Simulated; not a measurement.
**Charge state −1 of Mg_Sc in MgSc2S4 (Fd-3m)**

Wanted: the geometry of Mg_Sc at charge −1 in MgSc2S4 (Fd-3m), and the states that it brings. We take a cell of 56 host atoms with 1 Sc taken out and 1 Mg put in.

Program: an electronic-structure code. Level of theory: plane-wave PAW DFT, PBEsol; relaxation and single points of a defect supercell at fixed charge in a uniform background. Results are calculated unless marked as measured.

**1. The structure**

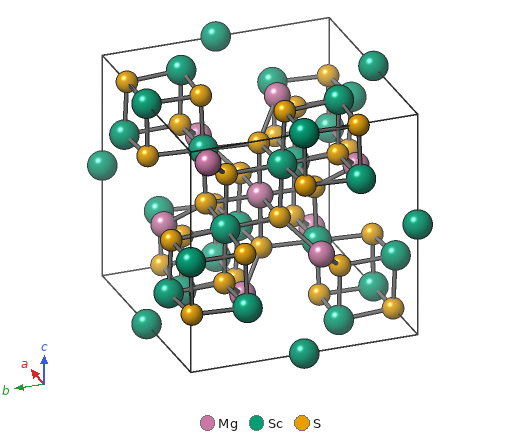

Start, viewed from a free direction; magnesium pink, scandium teal, sulfur orange. Bonds to atoms that aren't drawn are left out. Some periodic images of atoms are drawn too.

The cell holds 56 atoms: 9 Mg, 15 Sc and 32 S. Cell: a = 10.581 Å, b = 10.581 Å, c = 10.581 Å, α = 90.0°, β = 90.0°, γ = 90.0°. It derives from MgSc2S4 (space group Fd-3m). Nearest the centre at fractional (0.625, 0.375, 0.375): Mg23 at 0.00 Å, S31 at 2.56 Å, S51 at 2.56 Å, S41 at 2.56 Å, S40 at 2.56 Å, S47 at 2.56 Å, S55 at 2.56 Å, Sc13 at 3.74 Å. The cell carries charge −1.

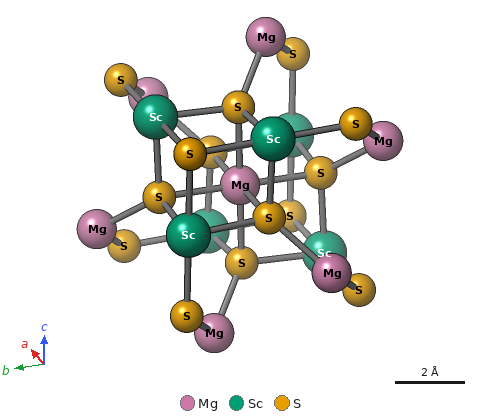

The atoms within 5 Å of the centre.

Screening for the image-charge correction: ε∞ = 6.61, ε0 = 15.67, from a response run on this crystal (DFPT, PBEsol) at that run's own cell.

The cell's shortest repeat is 10.6 Å.

**2. Relaxing the atoms, PBEsol**

Random displacements of about 0.05 Å break the site symmetry at the start, so that the relaxation can reach a distorted minimum if there is one. Forces are taken at one point at (¼, ¼, ¼). The cell holds 1 electron more than the neutral one, with a uniform background that keeps it neutral on the whole.

The input, qm1.relax/input.yaml:

```yaml
crystal:
  lattice:
    - [10.58071308, 0.0, 0.0]
    - [0.0, 10.58071308, 0.0]
    - [0.0, 0.0, 10.58071308]
  atoms:
    - { symbol: Mg, position: [0.0, 0.0, 0.0] }
    - { symbol: Mg, position: [0.0, 0.5, 0.5] }
    - { symbol: Mg, position: [0.5, 0.0, 0.5] }
    - { symbol: Mg, position: [0.5, 0.5, 0.0] }
    - { symbol: Mg, position: [0.25, 0.25, 0.25] }
    - { symbol: Mg, position: [0.25, 0.75, 0.75] }
    - { symbol: Mg, position: [0.75, 0.25, 0.75] }
    - { symbol: Mg, position: [0.75, 0.75, 0.25] }
    - { symbol: Sc, position: [0.125, 0.125, 0.625] }
    - { symbol: Sc, position: [0.125, 0.625, 0.125] }
    - { symbol: Sc, position: [0.625, 0.125, 0.125] }
    - { symbol: Sc, position: [0.625, 0.625, 0.625] }
    - { symbol: Sc, position: [0.375, 0.375, 0.625] }
    - { symbol: Sc, position: [0.375, 0.875, 0.125] }
    - { symbol: Sc, position: [0.875, 0.375, 0.125] }
    - { symbol: Sc, position: [0.875, 0.875, 0.625] }
    - { symbol: Sc, position: [0.375, 0.125, 0.875] }
    - { symbol: Sc, position: [0.375, 0.625, 0.375] }
    - { symbol: Sc, position: [0.875, 0.125, 0.375] }
    - { symbol: Sc, position: [0.875, 0.625, 0.875] }
    - { symbol: Sc, position: [0.125, 0.375, 0.875] }
    - { symbol: Sc, position: [0.125, 0.875, 0.375] }
    - { symbol: Mg, position: [0.625, 0.375, 0.375] }
    - { symbol: Sc, position: [0.625, 0.875, 0.875] }
    - { symbol: S, position: [0.38308278, 0.11691722, 0.11691722] }
    - { symbol: S, position: [0.38308278, 0.61691722, 0.61691722] }
    - { symbol: S, position: [0.88308278, 0.11691722, 0.61691722] }
    - { symbol: S, position: [0.88308278, 0.61691722, 0.11691722] }
    - { symbol: S, position: [0.36691722, 0.36691722, 0.86691722] }
    - { symbol: S, position: [0.36691722, 0.86691722, 0.36691722] }
    - { symbol: S, position: [0.86691722, 0.36691722, 0.36691722] }
    - { symbol: S, position: [0.86691722, 0.86691722, 0.86691722] }
    - { symbol: S, position: [0.36691722, 0.13308278, 0.63308278] }
    - { symbol: S, position: [0.36691722, 0.63308278, 0.13308278] }
    - { symbol: S, position: [0.86691722, 0.13308278, 0.13308278] }
    - { symbol: S, position: [0.86691722, 0.63308278, 0.63308278] }
    - { symbol: S, position: [0.11691722, 0.11691722, 0.38308278] }
    - { symbol: S, position: [0.11691722, 0.61691722, 0.88308278] }
    - { symbol: S, position: [0.61691722, 0.11691722, 0.88308278] }
    - { symbol: S, position: [0.61691722, 0.61691722, 0.38308278] }
    - { symbol: S, position: [0.38308278, 0.38308278, 0.38308278] }
    - { symbol: S, position: [0.38308278, 0.88308278, 0.88308278] }
    - { symbol: S, position: [0.88308278, 0.38308278, 0.88308278] }
    - { symbol: S, position: [0.88308278, 0.88308278, 0.38308278] }
    - { symbol: S, position: [0.13308278, 0.36691722, 0.63308278] }
    - { symbol: S, position: [0.13308278, 0.86691722, 0.13308278] }
    - { symbol: S, position: [0.63308278, 0.36691722, 0.13308278] }
    - { symbol: S, position: [0.63308278, 0.86691722, 0.63308278] }
    - { symbol: S, position: [0.13308278, 0.13308278, 0.86691722] }
    - { symbol: S, position: [0.13308278, 0.63308278, 0.36691722] }
    - { symbol: S, position: [0.63308278, 0.13308278, 0.36691722] }
    - { symbol: S, position: [0.63308278, 0.63308278, 0.86691722] }
    - { symbol: S, position: [0.11691722, 0.38308278, 0.11691722] }
    - { symbol: S, position: [0.11691722, 0.88308278, 0.61691722] }
    - { symbol: S, position: [0.61691722, 0.38308278, 0.61691722] }
    - { symbol: S, position: [0.61691722, 0.88308278, 0.11691722] }
  host:
    repeats: [1, 1, 1]
    atoms:
      - { symbol: Mg, position: [0.0, 0.0, 0.0] }
      - { symbol: Mg, position: [0.0, 0.5, 0.5] }
      # ... 54 more atoms of the perfect host
total_charge: -1
basis:
  ecutwfc: 420
  xc_grid: 2
hamiltonian:
  xc: pbesol
kpoints:
  mp_grid: { grid: [1, 1, 1], shift: [0.25, 0.25, 0.25] }
scf:
  occupations: { method: fixed }
  max_iter: 80
output:
  forces: true
  charged_corrections:
    epsilon: 6.61
    static_epsilon: 15.67
    defect_position: [0.625, 0.375, 0.375]
relax:
  f_tol: 0.02
  max_steps: 80
  random_displacement: { amplitude: 0.05, seed: 7259 }
checkpoint:
  write: "../qm1.relax.run"
  compress: false
  write_wavefunctions: true
  write_every: 100000
```

Started as:

```
$ dft run input.yaml --threads 4 --pin off --max-ram 7536MiB --backend cpu --events-out ev --progress --plain --runs-dir out
```

Numbers of over 12 decimals in the logs are rounded to 6 here.

What it wrote:

```text
[... repeated set-up lines and file paths are left out, and long positions are rounded to six places ...]
Engine: dft, aarch64-unknown-linux-gnu
Pseudopotentials: kind: paw
Pseudopotential: Mg, paw, valence charge 10, recommended cutoff 420 eV (normal), Mg.paw
Pseudopotential: Sc, paw, valence charge 11, recommended cutoff 420 eV (normal), Sc.paw
Pseudopotential: S, paw, valence charge 6, recommended cutoff 420 eV (normal), S.paw
Functional definition: PBEsol
  exchange = pbesol_x
  correlation = pbesol_c
Crystal: 56 atoms, lattice volume = 1184.527 Å³
Basis set: ecut = 420 eV, 23031 PW (Γ), exchange–correlation on 144×144×144 points (8 copies of the dense FFT grid, shifted against one another)
Bands: 280, of which v1, the nominal top of the filled ones, is band 224 counted from 1 (223 counted from 0)
Symmetry: 1 space group operations
k-points: 1
Non-local potential: Mg, projectors of the file, l = 0: 3, l = 1: 2, l = 2: 1
Non-local potential: Sc, projectors of the file, l = 0: 3, l = 1: 2, l = 2: 3, l = 3: 1
Non-local potential: S, projectors of the file, l = 0: 2, l = 1: 2, l = 2: 2
PAW form: soft (Blöchl's): semilocal exchange-correlation on the pseudo side does not see the compensation charge
PAW frozen core: Mg, regenerated for the run's functional, and the local potential with it (the file was generated under x = pbe(κ = 0.804, μ = 0.219515), c = pbe(β = 0.066725))
PAW frozen core: Sc, regenerated for the run's functional, and the local potential with it (the file was generated under x = pbe(κ = 0.804, μ = 0.219515), c = pbe(β = 0.066725))
PAW frozen core: S, regenerated for the run's functional, and the local potential with it (the file was generated under x = pbe(κ = 0.804, μ = 0.219515), c = pbe(β = 0.066725))
PAW one-centre angular grid: Mg, 110 points (default); XC on 64 Gauss nodes
PAW one-centre angular grid: Sc, 590 points (default); XC on 64 Gauss nodes
PAW one-centre angular grid: S, 110 points (default); XC on 64 Gauss nodes
Initial density: superposition of atomic densities (neutral atoms scaled as one to the charged cell's electrons: chi_scale 0, normalization atom), corrected by the library's trained network
Initial wavefunctions: pseudopotential atomic-orbital guess
Functional: x = pbesol(κ = 0.804, μ = 0.123457), c = pbesol(β = 0.046)
SCF iter   1: F=—  HF=-77288.424418 eV  |F-HF|=—  |Δ(HF+E_count)|=         —  Δρ=6.03e-3  dr2=4.51e-1  ethr=1.77e-3  ⟨swp⟩=4.0  Hψ=874  notcnv=0  defer=53
preconditioner: auto → Resta (q_TF=auto, 2.320 Å⁻¹)  ε∞=6.1  [insulator: Δε(μ)=1.893 eV  Ē_g=7.652 eV  n_scr=250 (ndim 8)  ℏωp=17.3 eV  f_vac=0.022  ε∞_Penn≈6.1]
SCF iter   2: F=—  HF=-77288.286150 eV  |F-HF|=—  |Δ(HF+E_count)|=   1.38e-1  Δρ=2.81e-3  dr2=1.19e-1  ethr=1.01e-4  ⟨swp⟩=3.0  Hψ=524  notcnv=0  defer=53
SCF iter   3: F=—  HF=-77288.252273 eV  |F-HF|=—  |Δ(HF+E_count)|=   3.39e-2  Δρ=6.35e-4  dr2=7.42e-3  ethr=2.66e-5  ⟨swp⟩=2.0  Hψ=360  notcnv=0  defer=54
SCF iter   4: F=—  HF=-77288.252640 eV  |F-HF|=—  |Δ(HF+E_count)|=   3.67e-4  Δρ=2.88e-4  dr2=1.46e-3  ethr=1.66e-6  ⟨swp⟩=2.0  Hψ=405  notcnv=0  defer=54
SCF iter   5: F=—  HF=-77288.252943 eV  |F-HF|=—  |Δ(HF+E_count)|=   3.03e-4  Δρ=8.07e-5  dr2=1.27e-4  ethr=3.26e-7  ⟨swp⟩=2.0  Hψ=405  notcnv=0  defer=54
SCF iter   6: F=—  HF=-77288.253025 eV  |F-HF|=—  |Δ(HF+E_count)|=   8.18e-5  Δρ=2.68e-5  dr2=1.31e-5  ethr=2.83e-8  ⟨swp⟩=2.0  Hψ=452  notcnv=0  defer=54
SCF iter   7: F=-77288.253039 eV  HF=-77288.253039 eV  |F-HF|=1.98e-7  |Δ(HF+E_count)|=   1.40e-5  Δρ=1.10e-5  dr2=2.31e-6  ethr=2.23e-9  ⟨swp⟩=4.0  Hψ=794  notcnv=0
SCF 1 converged in 7 iterations: F = -77288.253039 eV  dr2 = 2.31e-6
  greatest PAW one-centre occupation: 1.000 electrons in one spin orbital (limit 2), on the Mg atom at site 3 (counted from 0), in its partial waves of l = 0
relax step   1: F+E_penalty+E_count = -77288.25303876 eV  Δ(F+E_penalty+E_count) = +0.000e0 eV  max|allowed force component| = 7.050e-1 eV/Å  Δτ_max = 0.0000 Å  (7 SCF iters, dr2 threshold 1.00e-5 eV, accepted)
[... the SCF cycles and remarks between the steps are left out from here to the last step ...]
relax step   2: F+E_penalty+E_count = -77288.75268427 eV  Δ(F+E_penalty+E_count) = -4.996e-1 eV  max|allowed force component| = 2.467e-1 eV/Å  Δτ_max = 0.1090 Å  (6 SCF iters, dr2 threshold 3.11e-5 eV, accepted)
relax step   3: F+E_penalty+E_count = -77288.87337913 eV  Δ(F+E_penalty+E_count) = -1.207e-1 eV  max|allowed force component| = 5.165e-2 eV/Å  Δτ_max = 0.0749 Å  (6 SCF iters, dr2 threshold 3.80e-6 eV, accepted)
SCF iter   1: F=—  HF=-77288.876744 eV  |F-HF|=—  |Δ(HF+E_count)|=         —  Δρ=5.08e-4  dr2=2.34e-3  ethr=5.66e-6  ⟨swp⟩=5.0  Hψ=515  notcnv=0  defer=54
SCF iter   2: F=—  HF=-77288.876414 eV  |F-HF|=—  |Δ(HF+E_count)|=   3.30e-4  Δρ=2.65e-4  dr2=5.33e-4  ethr=5.22e-7  ⟨swp⟩=2.0  Hψ=400  notcnv=0  defer=53
SCF iter   3: F=—  HF=-77288.876379 eV  |F-HF|=—  |Δ(HF+E_count)|=   3.55e-5  Δρ=4.44e-5  dr2=2.73e-5  ethr=1.19e-7  ⟨swp⟩=2.0  Hψ=326  notcnv=0  defer=50
SCF iter   4: F=—  HF=-77288.876037 eV  |F-HF|=—  |Δ(HF+E_count)|=   3.42e-4  Δρ=1.48e-5  dr2=4.33e-6  ethr=6.09e-9  ⟨swp⟩=2.0  Hψ=446  notcnv=0  defer=50
SCF iter   5: F=—  HF=-77288.876037 eV  |F-HF|=—  |Δ(HF+E_count)|=   3.78e-7  Δρ=4.74e-6  dr2=4.80e-7  ethr=9.67e-10  ⟨swp⟩=2.0  Hψ=385  notcnv=0  defer=50
SCF iter   6: F=-77288.876037 eV  HF=-77288.876037 eV  |F-HF|=3.77e-9  |Δ(HF+E_count)|=   1.42e-7  Δρ=1.53e-6  dr2=4.24e-8  ethr=2.23e-11  ⟨swp⟩=4.0  Hψ=905  notcnv=0
SCF 4 converged in 6 iterations: F = -77288.876037 eV  dr2 = 4.24e-8
relax step   4: F+E_penalty+E_count = -77288.87603748 eV  Δ(F+E_penalty+E_count) = -2.658e-3 eV  max|allowed force component| = 5.577e-3 eV/Å  Δτ_max = 0.0123 Å  (6 SCF iters, accepted)
NSCF: frozen V_eff on 1 k-points
the band table was solved once a step of the walk had ended and its energy, with any forces and stress, was formed, with the checks that follow a solve (1198 applications of the Hamiltonian). They found nothing against the state; [...]
SCF converged after 6 iterations
Free energy (F): -77288.876037 eV
Harris-Foulkes:  -77288.876037 eV  (|F-HF|=3.77e-9)
Internal energy: -77288.876037 eV  (E = F + TS)
E sigma→0 (E₀):  -77288.876037 eV
Fermi energy:    5.710346 eV
--- Per-component energies (eV) ---
  E_band       = -5996.321850
  E_kinetic    = 8070.874680
  E_local      = -34208.644919  (includes V_loc(G=0)·N_el)
  E_nonlocal   = 2991.688470
  E_hartree    = 12193.645912
  E_xc         = -4931.906694
  E_vxc        = -5121.457350  (∫ρ·V_xc dr)
  E_paw        = -35191.969181  (= ΣΔE_a)
  E_vpaw       = -2116.083333  (= ΣTr[D̂ρ^β])
  E_aug_tail   = 0.000181  (compensation charges beyond the density's cutoff)
  E_ewald      = -26217.012000
  E_core_change = 4.447514  (= ΣΔE_core)
  E_smearing   = -0.000000  (= −TS)
  E_closure    = -0.000000  (closes the sum)
  E_deformation_potential = -13.357006  (in the stress; not in F)
  Σ components = -77288.876037   (vs F -77288.876037, Δ=0.00e0)
--- Forces (eV/Å), atoms counted from 1 ---
  atom   1  Mg     0.00333554    -0.00166793    -0.00332897
  atom   2  Mg     0.00140388    -0.00165377    -0.00074506
  [... 8 atoms left out ...]
  atom  11  Sc     0.00113099    -0.00166279    -0.00111945
  [... 1 atom left out ...]
  atom  13  Sc     0.00124820     0.00170920    -0.00377134
  [... 4 atoms left out ...]
  atom  18  Sc     0.00018173    -0.00206930    -0.00000051
  [... 4 atoms left out ...]
  atom  23  Mg    -0.00243054     0.00231857    -0.00004991
  [... 7 atoms left out ...]
  atom  31  S      0.00233911     0.00214792     0.00035961
  [... 8 atoms left out ...]
  atom  40  S      0.00104552    -0.00106268    -0.00270962
  atom  41  S     -0.00291538     0.00177859     0.00225879
  [... 5 atoms left out ...]
  atom  47  S     -0.00065365     0.00321148     0.00091722
  [... 3 atoms left out ...]
  atom  51  S     -0.00061146     0.00182421     0.00077670
  [... 3 atoms left out ...]
  atom  55  S      0.00216544    -0.00373034     0.00140549
  [... 1 atom left out ...]
  max |Σ_I F_I| component: 1.91e-5 eV/Å
--- Charged-cell corrections in eV (Makov–Payne, q = -1.000 e, ε = 15.670) ---
  F (periodic)     = -77288.876037  (uncorrected; the corrections below are reported, never added to it)
  E_corr1          = +0.123209  (monopole, q²α_M/2εL)
  F Makov-Payne    = -77288.752828  (F + E_corr1; no measured alignment; for a localised charge, not one spread in a band: unchecked)
  no potential alignment in this run, which stands beside a crystal: run the host's input off dft write-host-input, and read the two finished runs by dft place-levels (neither reads a slab, a wire or a sheet, whose cell leaves a vacuum)
--- Band table (eV) ---
  k-point 0: bands = ["-68.6380", "-68.6379", "-68.5433", "-68.5428", [... 272 left out ...] "10.0286", "10.0709", "10.0743", "10.1893"]
--- Relaxed structure (4 steps of the walk, 4 accepted, 0 SCFs on fresh bases) ---
  F+E_penalty+E_count = -77288.87603748 eV   max|allowed force component| = 5.577e-3 eV/Å
  atoms:
    - { symbol: Mg, position: [0.000345, 0.000271, 0.000116] }
    - { symbol: Mg, position: [0.000575, 0.498407, 0.498196] }
    [... 8 atoms left out ...]
    - { symbol: Sc, position: [0.625214, 0.127346, 0.127124] }
    [... 1 atom left out ...]
    - { symbol: Sc, position: [0.377691, 0.374564, 0.622694] }
    [... 4 atoms left out ...]
    - { symbol: Sc, position: [0.377726, 0.622895, 0.374445] }
    [... 4 atoms left out ...]
    - { symbol: Mg, position: [0.625636, 0.375035, 0.374917] }
    [... 7 atoms left out ...]
    - { symbol: S, position: [0.869722, 0.366202, 0.366057] }
    [... 8 atoms left out ...]
    - { symbol: S, position: [0.616782, 0.619062, 0.383529] }
    - { symbol: S, position: [0.381479, 0.383915, 0.383701] }
    [... 5 atoms left out ...]
    - { symbol: S, position: [0.634326, 0.366490, 0.130918] }
    [... 3 atoms left out ...]
    - { symbol: S, position: [0.634336, 0.131082, 0.366298] }
    [... 3 atoms left out ...]
    - { symbol: S, position: [0.616766, 0.383744, 0.618839] }
    [... 1 atom left out ...]
```

It took 56 s on 4 threads of Arm Neoverse V2, shared host; peak memory 2 GiB.

The steps of the relaxation:

```tsv
step	energy less that of the first step (eV)	largest force component (eV/Å)
1	0.0000	0.7050
2	-0.4996	0.2467
3	-0.6203	0.0517
4	-0.6230	0.0056
```

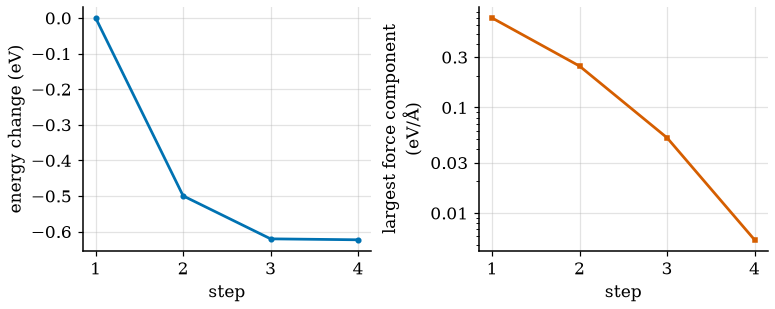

Energy and largest force along the relaxation.

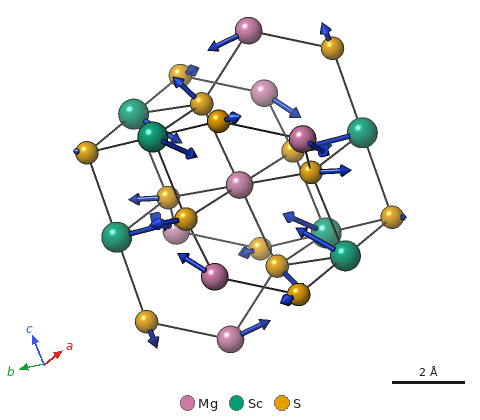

Displacements in the relaxation from the typed sites near the centre, exaggerated, the mean shift taken out; the longest in the cell stands for 0.03 Å.

The atoms that moved most (Å, from the sites as typed, ahead of the random displacement, the mean shift of all atoms taken out):

```tsv
atom	dx	dy	dz	length
Sc11	-0.004	0.024	0.023	0.033
Sc18	0.023	-0.023	-0.005	0.033
Sc12	0.003	-0.023	-0.024	0.033
Sc13	0.023	-0.006	-0.024	0.033
Sc15	-0.023	0.005	0.023	0.033
Sc19	-0.023	0.023	0.005	0.033
S31	0.024	-0.009	-0.008	0.027
Mg2	0.000	-0.018	-0.018	0.026
```

The largest force component ends at 0.0056 eV/Å, within the tolerance of 0.02 eV/Å. The energy fell by 0.62 eV, counted from the randomly displaced start.

Neighbours of Mg23 at the end:

```tsv
atom	distance (Å)
S55	2.584
S51	2.584
S47	2.585
S40	2.585
S31	2.586
S41	2.587
Sc11	3.707
Sc19	3.707
Sc15	3.708
Sc12	3.708
Sc13	3.709
Sc18	3.709
```

(Continued in part 2 of 2.)

[Logs are printed without paths, hosts, clocks, repeated set-up lines and the standing remarks that a program may print on its own settings, such as how far it seeks lower states.]

[Hosts, paths, dates, database ids (printed as entryN), source tags and the programs' standing remarks are cut or masked in the printed files.]

[A defect's name tells the site on which it was built; relaxed atoms can leave that site.]

[For some hosts the program warned that the k-mesh of the response run may be too coarse for force constants and the static dielectric constant; such warnings are not shown here.]
